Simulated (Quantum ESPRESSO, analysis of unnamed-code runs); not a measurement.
## Vibrations at H_O in HfSiO4 (I4_1/amd) from displaced atoms (Quantum ESPRESSO)

Aim: the highest vibrational modes at H_O in HfSiO4 (I4_1/amd), charge 0, from forces under small displacements. Model: a cell of 48 host atoms with 1 O taken out and 1 H put in.

Program: Quantum ESPRESSO 7.5. Level of theory: Quantum ESPRESSO plane-wave DFT, PBE, GBRV 1.5 PBE potentials; relaxation and finite-displacement force constants of a defect supercell. Results are calculated unless marked as measured.

## 1. The structure

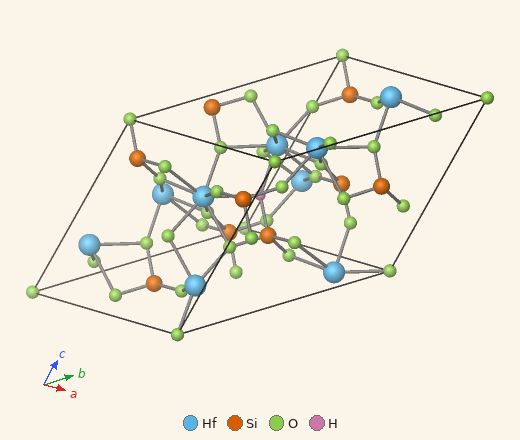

Start, viewed from a free direction; hafnium blue, silicon orange, oxygen green, hydrogen pink. Bonds to atoms that aren't drawn are left out. Some periodic images of atoms are drawn too.

The cell holds 48 atoms: 8 Hf, 8 Si, 31 O and 1 H. Its edges and angles: a = 8.950 Å, b = 8.950 Å, c = 9.384 Å, α = 58.4°, β = 58.4°, γ = 63.2°. It derives from HfSiO4. Nearest the centre at fractional (0.692, 0.376, 0.308): H23 at 0.02 Å, Si12 at 1.66 Å, Hf3 at 2.17 Å, Hf7 at 2.26 Å, O28 at 2.45 Å, O34 at 2.48 Å, O37 at 2.80 Å, O44 at 2.80 Å.

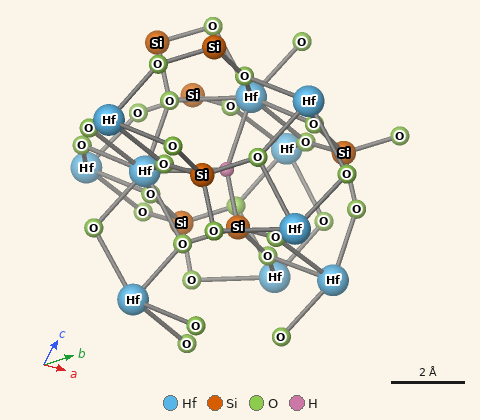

The atoms within 5 Å of the centre.

The host's cell was relaxed beforehand at this level; the supercell's shortest repeat is 9.0 Å, and it is sampled at the zone centre.

## 2. Relaxation

Harmonic modes want a structure without forces; the start is slightly displaced and has no symmetry.

File pw.in:

```
&CONTROL
  calculation = 'relax'
  prefix = 'pwscf'
  outdir = './tmp'
  pseudo_dir = './pseudo'
  tprnfor = .true.
  disk_io = 'low'
  nstep = 90
  forc_conv_thr = 0.00047
  etot_conv_thr = 0.0001
/
&SYSTEM
  ibrav = 0
  nat = 48
  ntyp = 4
  ecutwfc = 45
  ecutrho = 360
  nbnd = 166
  occupations = 'smearing'
  smearing = 'fd'
  degauss = 0.00073499
  nspin = 2
  starting_magnetization(1) = 0.0417
  starting_magnetization(2) = 0.125
  starting_magnetization(3) = 0.0833
  starting_magnetization(4) = 0.5
  tot_magnetization = 1
  nosym = .true.
/
&ELECTRONS
  conv_thr = 5d-08
  electron_maxstep = 100
  mixing_beta = 0.3
/
&IONS
  ion_dynamics = 'bfgs'
/
ATOMIC_SPECIES
Hf   178.4900 hf_pbe_v1.uspp.F.UPF
Si    28.0850 si_pbe_v1.uspp.F.UPF
O     15.9990 o_pbe_v1.2.uspp.F.UPF
H      1.0080 h_pbe_v1.4.uspp.F.UPF
CELL_PARAMETERS angstrom
   0.0000000000    6.6353332703    6.0065271898
   6.6353332703    0.0000000000    6.0065271898
   6.6353332703    6.6353332703    0.0000000000
ATOMIC_POSITIONS crystal
Hf    -0.0019912830    0.0064337728   -0.0031484360
Hf     0.2459616283    0.2496241202    0.2517557672
Hf     0.4952216629    0.5031097474    0.5021144645
Hf     0.7508968046    0.7499564190    0.7514508051
Hf     0.1269691449    0.6266852378    0.8769363203
Hf     0.3712781725    0.8756688724    0.1269331710
Hf     0.6224816353    0.1277357950    0.3739079858
Hf     0.8741300069    0.3757697999    0.6258407422
Si     0.1232893459    0.6247407740    0.3738771485
Si     0.3707599916    0.8733900266    0.6265975426
Si     0.6229047871    0.1251008796    0.8733773756
Si     0.8746334982    0.3769262569    0.1196620202
Si     0.0002743636    0.0005913120    0.4990146171
Si     0.2473942927    0.2500682554    0.7535816400
Si     0.5026681116    0.5008973764    0.0002168643
Si     0.7508908193    0.7468353839    0.2511008330
O      0.0660078842    0.2510153684    0.7465322058
O      0.3192066917    0.5014818790    0.9986583622
O      0.5666952603    0.7506695565    0.2478561548
O      0.8171648453    0.0021726101    0.4976531966
O      0.1923525222    0.8758338712    0.8095157151
O      0.4409241874    0.1268812118    0.0616667337
H      0.6940932054    0.3769403091    0.3072755646
O      0.9426973724    0.6281443968    0.5566679080
O      0.1306770229    0.4428958931    0.3718346767
O      0.3729097230    0.6971356751    0.6234198468
O      0.6256799189    0.9404900342    0.8739653067
O      0.8774411804    0.1930666924    0.1219515626
O     -0.0002783235    0.8213540057    0.6814627970
O      0.2535642599    0.0675559621    0.9318578431
O      0.5034805345    0.3150084399    0.1850670813
O      0.7492671305    0.5689138328    0.4320505534
O      0.1809646030    0.9986155858    0.3192313116
O      0.4331118492    0.2494688812    0.5664705539
O      0.6834195642    0.4951270356    0.8171293224
O      0.9338036190    0.7464112050    0.0705826994
O      0.0602685464    0.3719920951    0.1264437912
O      0.3071296827    0.6235669541    0.3744093251
O      0.5564547058    0.8759461361    0.6249175929
O      0.8090596530    0.1264833330    0.8750880581
O      0.1239974349    0.8101348968    0.1917452742
O      0.3713985673    0.0634722520    0.4411396989
O      0.6248817202    0.3065857726    0.6911706511
O      0.8759407407    0.5568211146    0.9392453559
O      0.2488621507    0.4324012452    0.7517464123
O      0.4988846142    0.6808037976    0.0010610553
O      0.7475549937    0.9326207251    0.2502006863
O      0.9971191462    0.1830059652    0.5022146217
K_POINTS gamma
```

Command:

```sh
$ OMP_NUM_THREADS=1 mpirun -n 4 pw.x -in pw.in > pw.out
```

The program printed:

```text
[shortened: banners, details of potentials and solvers, and blank lines are left out]
     gamma-point specific algorithms are used
     one sub-group per band group will be used
     scalapack distributed-memory algorithm (size of sub-group:  2*  2 procs)
     bravais-lattice index     =            0
     lattice parameter (alat)  =      16.9134  a.u.
     unit-cell volume          =    3569.2381 (a.u.)^3
     number of atoms/cell      =           48
     number of atomic types    =            4
     number of electrons       =       315.00 (up: 158.00, down: 157.00)
     number of Kohn-Sham states=          166
     kinetic-energy cutoff     =      45.0000  Ry
     charge density cutoff     =     360.0000  Ry
     scf convergence threshold =      5.0E-08
     mixing beta               =       0.3000
     number of iterations used =            8  plain     mixing
     energy convergence thresh.=      1.0E-04
     force convergence thresh. =      4.7E-04
     Exchange-correlation=  SLA  PW   PBX  PBC
                           (   1   4   3   4   0   0   0)
     nstep                     =           90
     crystal axes: (cart. coord. in units of alat)
               a(1) = (   0.000000   0.741362   0.671106 )
               a(2) = (   0.741362   0.000000   0.671106 )
               a(3) = (   0.741362   0.741362   0.000000 )
     PseudoPot. # 1 for Hf read from file:
     hf_pbe_v1.uspp.F.UPF
     Pseudo is Ultrasoft + core correction, Zval = 12.0
[...]
PseudoPot. # 2 for Si read from file:
     si_pbe_v1.uspp.F.UPF
     Pseudo is Ultrasoft + core correction, Zval =  4.0
[...]
PseudoPot. # 3 for O  read from file:
     o_pbe_v1.2.uspp.F.UPF
     Pseudo is Ultrasoft + core correction, Zval =  6.0
[...]
PseudoPot. # 4 for H  read from file:
     h_pbe_v1.4.uspp.F.UPF
     Pseudo is Ultrasoft, Zval =  1.0
     atomic species   valence    mass     pseudopotential
     Hf               12.00   178.49000     Hf( 1.00)
     Si                4.00    28.08500     Si( 1.00)
     O                 6.00    15.99900     O ( 1.00)
     H                 1.00     1.00800     H ( 1.00)
     Starting magnetic structure
     atomic species   magnetization
     Hf              0.042
     Si              0.125
     O               0.083
     H               0.500
     No symmetry found
     site n.     atom                  positions (alat units)
         1        Hf     tau(   1) = (   0.0024356  -0.0038104   0.0029814  )
         2        Hf     tau(   2) = (   0.3717039   0.3689886   0.3325904  )
         3        Hf     tau(   3) = (   0.7452348   0.7393869   0.6699858  )
         4        Hf     tau(   4) = (   1.1130859   1.1137830   1.0072310  )
[...]
number of k points=     1  Fermi-Dirac smearing, width (Ry)=  0.0007
                       cart. coord. in units 2pi/alat
        k(    1) = (   0.0000000   0.0000000   0.0000000), wk =   1.0000000
     Dense  grid:   205785 G-vectors     FFT dimensions: ( 108, 108, 108)
     Smooth grid:    72801 G-vectors     FFT dimensions: (  75,  75,  75)
     Check: negative core charge=   -0.000004
     Generating pointlists ...
     new r_m :   0.0960 (alat units)  1.6240 (a.u.) for type    1
     new r_m :   0.0730 (alat units)  1.2353 (a.u.) for type    2
     new r_m :   0.0730 (alat units)  1.2353 (a.u.) for type    3
     new r_m :   0.0761 (alat units)  1.2875 (a.u.) for type    4
     starting charge     298.9946, renormalised to     315.0000
     Self-consistent Calculation
     iteration #  1     ecut=    45.00 Ry     beta= 0.30
     total energy              =   -2356.55443825 Ry
     estimated scf accuracy    <       8.65388435 Ry
     total magnetization       =     1.00 Bohr mag/cell
     absolute magnetization    =     2.76 Bohr mag/cell
     iteration #  2     ecut=    45.00 Ry     beta= 0.30
     total energy              =   -2356.74861372 Ry
     estimated scf accuracy    <       1.73805807 Ry
     total magnetization       =     1.00 Bohr mag/cell
[...]
c_bands:  1 eigenvalues not converged
[...]
[... 222 further cycles ...]
[...]
iteration #  6     ecut=    45.00 Ry     beta= 0.30
     total energy              =   -2357.15199332 Ry
     estimated scf accuracy    <          7.9E-10 Ry
     total magnetization       =     1.00 Bohr mag/cell
     absolute magnetization    =     1.07 Bohr mag/cell
     iteration #  7     ecut=    45.00 Ry     beta= 0.30
     Magnetic moment per site  (integrated on atomic sphere of radius R)
     atom   1 (R=0.096)  charge=  7.5309  magn=  0.0033
     atom   2 (R=0.096)  charge=  7.5418  magn=  0.0090
     atom   3 (R=0.096)  charge=  7.5489  magn=  0.0291
     atom   4 (R=0.096)  charge=  7.5418  magn=  0.0089
[...]
End of self-consistent calculation
 ------ SPIN UP ------------
          k = 0.0000 0.0000 0.0000 (  9065 PWs)   bands (ev):
   -52.8816 -52.8389 -52.7520 -52.7518 -52.6821 -52.6753 -52.6746 -52.4790
   -21.5776 -21.5697 -21.5483 -21.5460 -21.5335 -21.5012 -21.4783 -21.4556
   -21.4365 -21.4303 -21.4278 -21.4080 -21.4016 -21.3784 -21.3598 -21.3576
   -21.3391 -21.3269 -21.3264 -21.2948 -21.2809 -21.1780 -21.1736 -21.1659
[...]
------ SPIN DOWN ----------
          k = 0.0000 0.0000 0.0000 (  9065 PWs)   bands (ev):
   -52.8785 -52.8113 -52.7485 -52.7482 -52.6820 -52.6667 -52.6660 -52.4197
   -21.5738 -21.5504 -21.5383 -21.5335 -21.5054 -21.4714 -21.4601 -21.4502
   -21.4310 -21.4275 -21.4170 -21.3973 -21.3886 -21.3710 -21.3535 -21.3484
   -21.3314 -21.3155 -21.3146 -21.2818 -21.2743 -21.1395 -21.1005 -21.0355
[...]
the spin up/dw Fermi energies are    12.4469    9.8298 ev
!    total energy              =   -2357.15199332 Ry
     estimated scf accuracy    <          9.1E-11 Ry
     smearing contrib. (-TS)   =       0.00000000 Ry
     internal energy E=F+TS    =   -2357.15199332 Ry
     The total energy is F=E-TS. E is the sum of the following terms:
     one-electron contribution =    -529.85192811 Ry
     hartree contribution      =     443.73680533 Ry
     xc contribution           =    -871.78790862 Ry
     ewald contribution        =   -1399.24896191 Ry
     total magnetization       =     1.00 Bohr mag/cell
     absolute magnetization    =     1.07 Bohr mag/cell
     convergence has been achieved in   7 iterations
     Forces acting on atoms (cartesian axes, Ry/au):
     atom    1 type  1   force =     0.00007098   -0.00003212    0.00010111
     atom    2 type  1   force =    -0.00020941    0.00009937    0.00004118
     atom    3 type  1   force =    -0.00008123   -0.00000953    0.00005251
     atom    4 type  1   force =    -0.00026182   -0.00006314    0.00013360
[...]
Total force =     0.001816     Total SCF correction =     0.000028
     Energy error            =      7.9E-06 Ry
     Gradient error          =      4.8E-04 Ry/Bohr
     number of scf cycles    =  28
     number of bfgs steps    =  27
     energy             old  =   -2357.1519854187 Ry
     energy             new  =   -2357.1519933186 Ry
     CASE: energy            _new < energy            _old
     new trust radius        =       0.0027077934 bohr
     new conv_thr            =       0.0000000005 Ry
ATOMIC_POSITIONS (crystal)
Hf              -0.0035425531        0.0034383983        0.0030743823
Hf               0.2512423420        0.2527300764        0.2467721429
Hf               0.4937739543        0.4981781601        0.5057004465
Hf               0.7526778828        0.7511401286        0.7484218255
[...]
Check: negative core charge=   -0.000004
     Generating pointlists ...
     Self-consistent Calculation
     iteration #  1     ecut=    45.00 Ry     beta= 0.30
     total energy              =   -2357.15199785 Ry
     estimated scf accuracy    <       0.00000308 Ry
     total magnetization       =     1.00 Bohr mag/cell
     absolute magnetization    =     1.07 Bohr mag/cell
     iteration #  2     ecut=    45.00 Ry     beta= 0.30
     total energy              =   -2357.15199770 Ry
     estimated scf accuracy    <       0.00000092 Ry
     total magnetization       =     1.00 Bohr mag/cell
[...]
iteration #  5     ecut=    45.00 Ry     beta= 0.30
     total energy              =   -2357.15199782 Ry
     estimated scf accuracy    <          3.1E-09 Ry
     total magnetization       =     1.00 Bohr mag/cell
     absolute magnetization    =     1.07 Bohr mag/cell
     iteration #  6     ecut=    45.00 Ry     beta= 0.30
     Magnetic moment per site  (integrated on atomic sphere of radius R)
     atom   1 (R=0.096)  charge=  7.5309  magn=  0.0033
     atom   2 (R=0.096)  charge=  7.5418  magn=  0.0090
     atom   3 (R=0.096)  charge=  7.5488  magn=  0.0289
     atom   4 (R=0.096)  charge=  7.5418  magn=  0.0089
[...]
End of self-consistent calculation
 ------ SPIN UP ------------
          k = 0.0000 0.0000 0.0000 (  9065 PWs)   bands (ev):
   -52.8816 -52.8387 -52.7521 -52.7517 -52.6826 -52.6757 -52.6744 -52.4788
   -21.5777 -21.5696 -21.5482 -21.5460 -21.5333 -21.5010 -21.4782 -21.4556
   -21.4365 -21.4304 -21.4281 -21.4080 -21.4019 -21.3784 -21.3599 -21.3577
   -21.3394 -21.3269 -21.3267 -21.2949 -21.2812 -21.1779 -21.1735 -21.1657
[...]
------ SPIN DOWN ----------
          k = 0.0000 0.0000 0.0000 (  9065 PWs)   bands (ev):
   -52.8785 -52.8112 -52.7487 -52.7481 -52.6826 -52.6671 -52.6657 -52.4197
   -21.5739 -21.5505 -21.5382 -21.5334 -21.5054 -21.4713 -21.4601 -21.4502
   -21.4310 -21.4275 -21.4174 -21.3975 -21.3888 -21.3710 -21.3536 -21.3484
   -21.3316 -21.3158 -21.3146 -21.2819 -21.2746 -21.1394 -21.1004 -21.0357
[...]
the spin up/dw Fermi energies are    12.4468    9.8297 ev
!    total energy              =   -2357.15199782 Ry
     estimated scf accuracy    <          3.3E-10 Ry
     smearing contrib. (-TS)   =       0.00000000 Ry
     internal energy E=F+TS    =   -2357.15199782 Ry
     The total energy is F=E-TS. E is the sum of the following terms:
     one-electron contribution =    -529.87252788 Ry
     hartree contribution      =     443.74651191 Ry
     xc contribution           =    -871.78802105 Ry
     ewald contribution        =   -1399.23796080 Ry
     total magnetization       =     1.00 Bohr mag/cell
     absolute magnetization    =     1.07 Bohr mag/cell
     convergence has been achieved in   6 iterations
     Forces acting on atoms (cartesian axes, Ry/au):
     atom    1 type  1   force =     0.00010751    0.00000336    0.00000584
     atom    2 type  1   force =    -0.00013758    0.00010522   -0.00008063
     atom    3 type  1   force =    -0.00026420   -0.00004572    0.00004361
     atom    4 type  1   force =    -0.00021970   -0.00008559    0.00001014
[...]
Total force =     0.001487     Total SCF correction =     0.000048
     Energy error            =      4.5E-06 Ry
     Gradient error          =      3.2E-04 Ry/Bohr
     bfgs converged in  29 scf cycles and  28 bfgs steps
     (criteria: energy <  1.0E-04 Ry, force <  4.7E-04 Ry/Bohr)
     End of BFGS Geometry Optimization
     Final energy             =   -2357.1519978233 Ry
Begin final coordinates
ATOMIC_POSITIONS (crystal)
Hf              -0.0035425531        0.0034383983        0.0030743823
Hf               0.2512423420        0.2527300764        0.2467721429
Hf               0.4937739543        0.4981781601        0.5057004465
Hf               0.7526778828        0.7511401286        0.7484218255
[...]
End final coordinates
   JOB DONE.
```

Wall time 17 min (4 MPI ranks of Arm Neoverse V2, shared host); peak memory 2 GiB; 68 min of CPU time.

The steps of the relaxation (22 of 29):

| step | energy less that of the first step (eV) |
| --- | --- |
| 0 | 0.0000 |
| 1 | -0.3720 |
| 3 | -0.5465 |
| 4 | -0.5783 |
| 5 | -0.6044 |
| 7 | -0.6235 |
| 8 | -0.6290 |
| 9 | -0.6330 |
| 11 | -0.6364 |
| 12 | -0.6373 |
| 13 | -0.6380 |
| 15 | -0.6394 |
| 16 | -0.6402 |
| 17 | -0.6415 |
| 19 | -0.6449 |
| 20 | -0.6462 |
| 21 | -0.6481 |
| 23 | -0.6497 |
| 24 | -0.6501 |
| 25 | -0.6505 |
| 27 | -0.6508 |
| 28 | -0.6508 |

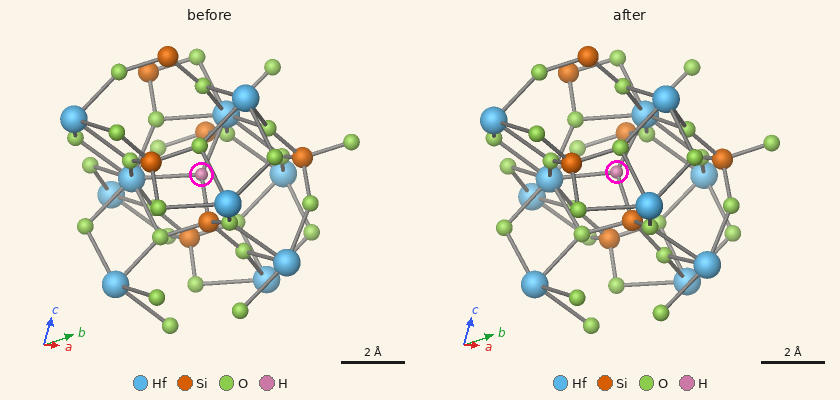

Before and after: the atoms that start within 5 Å of the centre. H23, which moves most, is ringed if it is among them.

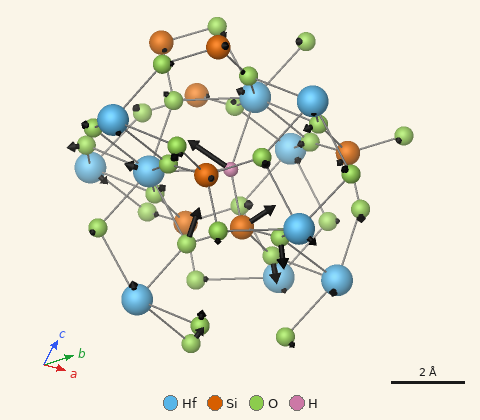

Displacements in the relaxation near the centre, exaggerated; the longest in the cell stands for 0.21 Å.

The atoms that moved most (Å):

| atom | dx | dy | dz | length |
| --- | --- | --- | --- | --- |
| H23 | 0.020 | -0.020 | -0.211 | 0.213 |
| O28 | 0.144 | 0.002 | -0.029 | 0.147 |
| Si12 | 0.120 | 0.037 | 0.063 | 0.140 |
| O37 | -0.092 | -0.002 | 0.068 | 0.115 |
| O44 | -0.072 | -0.015 | 0.062 | 0.096 |
| Hf7 | -0.019 | 0.020 | -0.061 | 0.067 |
| O17 | 0.058 | 0.017 | 0.008 | 0.061 |
| O42 | -0.038 | 0.012 | -0.044 | 0.060 |

First to last step the energy falls by 0.651 eV; the largest move, 0.21 Å, is that of H23.

(Continued in part 2 of 2.)

[Logs are printed without paths, hosts, clocks, repeated set-up lines and the standing remarks that a program may print on its own settings, such as how far it seeks lower states.]

[Hosts, paths, dates, database ids (printed as entryN), source tags and the programs' standing remarks are cut or masked in the printed files.]
